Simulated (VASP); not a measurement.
# How smearing and plane-wave cutoff change a VASP run on CoSi2, part 4 of 4

Aim: find what the smearing and plane-wave cutoff change for CoSi2, and what they cost. The series runs use r2SCAN. The start is a cell from a database of measured crystal structures.

VASP 6.6.1; r2SCAN, spin-polarised from a ferromagnetic start (one magnetic atom a cell); plane waves and PAW (Co, Si).

Still holding for the runs below: The k-mesh is coarse for a metal.

So far. Step 19 (Plane-wave cutoff: ENCUT = 350): Against the run before the energy moves by -1.50 meV an atom and the pressure by -0.07 GPa, after 15 cycles in 47 s.

The database entry behind the starting cell differs from later determinations by our own check (0.1 to 0.3 % short, probably kX units), so it need not match the best structure at ambient conditions.

### Step 20. Plane-wave cutoff: ENCUT = 430

The input, INCAR:

```
SYSTEM = CoSi2
PREC = Accurate
ENCUT = 430
EDIFF = 1E-06
NELM = 100
ISMEAR = -1
SIGMA = 0.05
LREAL = .FALSE.
ALGO = Normal
METAGGA = R2SCAN
LASPH = .TRUE.
NBANDS = 18
ISPIN = 2
MAGMOM = 2 0 0
LMAXMIX = 4
LORBIT = 11
LWAVE = .FALSE.
LCHARG = .FALSE.
KPAR = 4
ISIF = 2
```

The input, POSCAR:

```
CoSi2
1.0
    0.0000000000      2.6780000000      2.6780000000
    2.6780000000      0.0000000000      2.6780000000
    2.6780000000      2.6780000000      0.0000000000
Co Si
1 2
Direct
    0.0000000000      0.0000000000      0.0000000000
    0.2500000000      0.2500000000      0.2500000000
    0.7500000000      0.7500000000      0.7500000000
```

The input, KPOINTS:

```
Automatic mesh
0
Gamma
7 7 7
0 0 0
```

The projector-augmented-wave data sets are Co and Si (PBE family, release 64).

Command:

```bash
$ mpirun -np 4 vasp_std
```

Output:

```text
[... set-up lines as in an earlier step ...]
 entering main loop
       N       E                     dE             d eps       ncg     rms          rms(c)
DAV:   1     0.446972133665E+02    0.44697E+02   -0.60348E+03  1456   0.796E+02
DAV:   2    -0.316582207088E+02   -0.76355E+02   -0.67406E+02  1522   0.181E+02
DAV:   3    -0.352802411772E+02   -0.36220E+01   -0.35203E+01  1820   0.445E+01
DAV:   4    -0.353423621847E+02   -0.62121E-01   -0.61996E-01  1736   0.521E+00
[...]
DAV:  13    -0.320110186564E+02   -0.22610E-04   -0.13242E-04  1654   0.124E-01    0.256E-02
DAV:  14    -0.320110158971E+02    0.27593E-05   -0.83931E-06  1702   0.202E-02    0.117E-02
DAV:  15    -0.320110159142E+02   -0.17165E-07   -0.10746E-06   868   0.157E-02
   1 F= -.32011016E+02 E0= -.32006983E+02  d E =-.806516E-02  mag=    -0.0002
```

Elapsed: 67 s, on 4 MPI ranks of AMD EPYC 7R43, shared host; peak memory 0.59 GiB.

Parts of OUTCAR (step 20):

```text
  Total       -1.1237410     -1.1237410     -1.1237410      0.0000000      0.0000000     -0.0000000
  in kB      -46.8721726    -46.8721726    -46.8721726      0.0000000      0.0000000     -0.0000000
  external PRESSURE =     -46.8721726 kB  Pullay stress =       0.0000000 kB

 POSITION                                       TOTAL-FORCE (eV/Angst)
 -----------------------------------------------------------------------------------
      0.00000      0.00000      0.00000        -0.000000      0.000000      0.000000
      1.33900      1.33900      1.33900         0.000000     -0.000000     -0.000000
      4.01700      4.01700      4.01700        -0.000000      0.000000      0.000000
 -----------------------------------------------------------------------------------
    total drift:                               -0.000000     -0.000000      0.000000

  FREE ENERGIE OF THE ION-ELECTRON SYSTEM (eV)
  ---------------------------------------------------
  free  energy   TOTEN  =       -32.0110159142 eV

  energy  without entropy=      -32.0029507550  energy(sigma->0) =      -32.00698333

[... 2 parts as in an earlier step ...]

[... 2 further parts left out ...]
[key lines of the parts left out:]
E-fermi :  10.0330
```

Against the run before the energy moves by -0.78 meV an atom and the pressure by +0.13 GPa, after 15 cycles in 67 s.

### Step 21. Plane-wave cutoff: ENCUT = 540

Changes to INCAR since step 20:

```diff
@@ -2,3 +2,3 @@
 PREC = Accurate
-ENCUT = 430
+ENCUT = 540
 EDIFF = 1E-06
```

POSCAR is that of step 20.

KPOINTS is that of step 20.

Command:

```bash
$ mpirun -np 4 vasp_std
```

Output:

```text
[... set-up lines as in an earlier step ...]
 entering main loop
       N       E                     dE             d eps       ncg     rms          rms(c)
DAV:   1     0.538277369331E+02    0.53828E+02   -0.71118E+03  1440   0.954E+02
DAV:   2    -0.312073255714E+02   -0.85035E+02   -0.74840E+02  1482   0.201E+02
DAV:   3    -0.352753953189E+02   -0.40681E+01   -0.39383E+01  1818   0.493E+01
DAV:   4    -0.353424425916E+02   -0.67047E-01   -0.66895E-01  1628   0.557E+00
[...]
DAV:  13    -0.320109708768E+02   -0.22986E-04   -0.13261E-04  1662   0.125E-01    0.260E-02
DAV:  14    -0.320109685489E+02    0.23279E-05   -0.83903E-06  1706   0.202E-02    0.117E-02
DAV:  15    -0.320109686498E+02   -0.10095E-06   -0.10926E-06   872   0.158E-02
   1 F= -.32010969E+02 E0= -.32006936E+02  d E =-.806563E-02  mag=    -0.0002
```

Wall time 50 s (4 MPI ranks); peak memory 0.66 GiB.

From OUTCAR (step 21):

```text
  Total       -1.0992859     -1.0992859     -1.0992859     -0.0000000     -0.0000000      0.0000000
  in kB      -45.8521316    -45.8521316    -45.8521316     -0.0000000     -0.0000000      0.0000000
  external PRESSURE =     -45.8521316 kB  Pullay stress =       0.0000000 kB

 POSITION                                       TOTAL-FORCE (eV/Angst)
 -----------------------------------------------------------------------------------
      0.00000      0.00000      0.00000         0.000000     -0.000000     -0.000000
      1.33900      1.33900      1.33900         0.000000      0.000000     -0.000000
      4.01700      4.01700      4.01700        -0.000000     -0.000000      0.000000
 -----------------------------------------------------------------------------------
    total drift:                                0.000000     -0.000000     -0.000000

  FREE ENERGIE OF THE ION-ELECTRON SYSTEM (eV)
  ---------------------------------------------------
  free  energy   TOTEN  =       -32.0109686498 eV

  energy  without entropy=      -32.0029030187  energy(sigma->0) =      -32.00693583

[... 2 parts as in an earlier step ...]

[... 2 further parts left out ...]
[key lines of the parts left out:]
E-fermi :  10.0327
```

Against the run before the energy moves by +0.02 meV an atom and the pressure by +0.10 GPa, after 15 cycles in 50 s.

### Step 22. The plane-wave cutoff series as a table

This step: convergence of r2SCAN results with the cutoff; plane waves and PAW (VASP 6.6.1).

This step runs nothing: it gathers the runs above.

Differences are taken from the run with ENCUT = 540. Results of the series, by row:

| setting | status | energy less the reference (meV/atom) | pressure (GPa) | moment (μB) | SCF cycles | wall time (s) |
| --- | --- | --- | --- | --- | --- | --- |
| ENCUT = 160 | converged | 951 | -132.2 | 0 | 18 | 23 |
| ENCUT = 200 | converged | 148.3 | -35.11 | -2.00e-4 | 15 | 28 |
| ENCUT = 240 | converged | 31.74 | -10.43 | 0 | 15 | 34 |
| ENCUT = 270 | converged | 9.236 | -5.671 | -1.00e-4 | 15 | 30 |
| ENCUT = 310 | converged | 2.263 | -4.743 | -2.00e-4 | 15 | 44 |
| ENCUT = 350 | converged | 0.7656 | -4.816 | -2.00e-4 | 15 | 47 |
| ENCUT = 430 | converged | -0.01583 | -4.687 | -2.00e-4 | 15 | 67 |
| ENCUT = 540 | converged | 0 | -4.585 | -2.00e-4 | 15 | 50 |

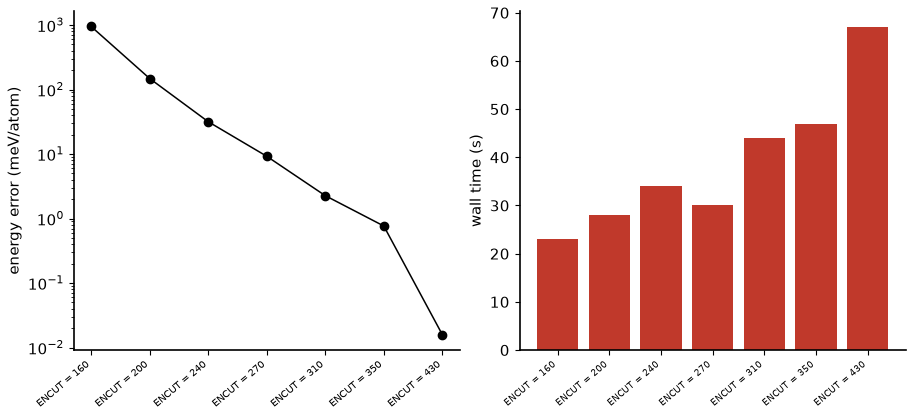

The energy error in size, against the reference run (errors under 0.01 are drawn at 0.01), and the wall time by setting.

### Step 23. Outcome

| Property | Result |
| --- | --- |
| spread of the pressure over the smearing | 0.403 GPa |
| spread of the energy over the smearing | 2.33 meV/atom |
| plane-wave cutoff from which the energy stays within 10 meV/atom of the reference | ENCUT = 270 |
| plane-wave cutoff from which the energy stays within 1 meV/atom of the reference | ENCUT = 350 |
| plane-wave cutoff from which the pressure stays within 0.2 GPa of the reference | ENCUT = 430 |
| spread of the pressure over the plane-wave cutoff | 128 GPa |
| spread of the energy over the plane-wave cutoff | 951 meV/atom |

The usual rule keeps the entropy term T·S under 1 meV an atom, which holds up to a width of 0.05 eV for Gaussian and 0.2 eV for first-order Methfessel-Paxton. That rule is made for Methfessel-Paxton; with the other schemes the zero-width estimate is the energy to use. Farthest in energy from the narrowest smearing lies ISMEAR = 1, SIGMA = 0.5 (-1.6 meV an atom, -0.20 GPa). On a fixed mesh a narrow width is not the exact answer for a metal: it samples the Fermi surface more noisily. From ENCUT = 350 on, the energy stays within 1 meV an atom of the reference, at 94 % of its time. The pressure holds within 0.2 GPa from ENCUT = 430 on. These cutoffs are 0.6 to 2 times the default of the data sets, about 270 eV; at the default the run is off by +9.2 meV an atom, -1.09 GPa, and at 1.3 times by +0.8 meV an atom, -0.23 GPa. Energy differences between like cells converge faster than these totals. Differences are taken from the run with ENCUT = 540, which is itself not the exact limit. Forces vanish by symmetry in this cell, so the series can't test them. The runs at ENCUT = 160; ENCUT = 200; ENCUT = 240 are over 30 meV an atom or 2 GPa off and describe the material poorly.

[Lines on the potential files, build, host, timing and source positions are cut from VASP's logs without a mark.]

[Logs are printed without paths, hosts, clocks, repeated set-up lines and the standing remarks that a program may print on its own settings, such as how far it seeks lower states.]

[Hosts, paths, dates, database ids (printed as entryN), source tags and the programs' standing remarks are cut or masked in the printed files.]

[A measured line is paired with the nearest computed mode of its activity, which favours agreement.]

[In band tables of VASP the shares of atoms and orbitals are scaled to a sum of 1 inside the atoms' spheres.]
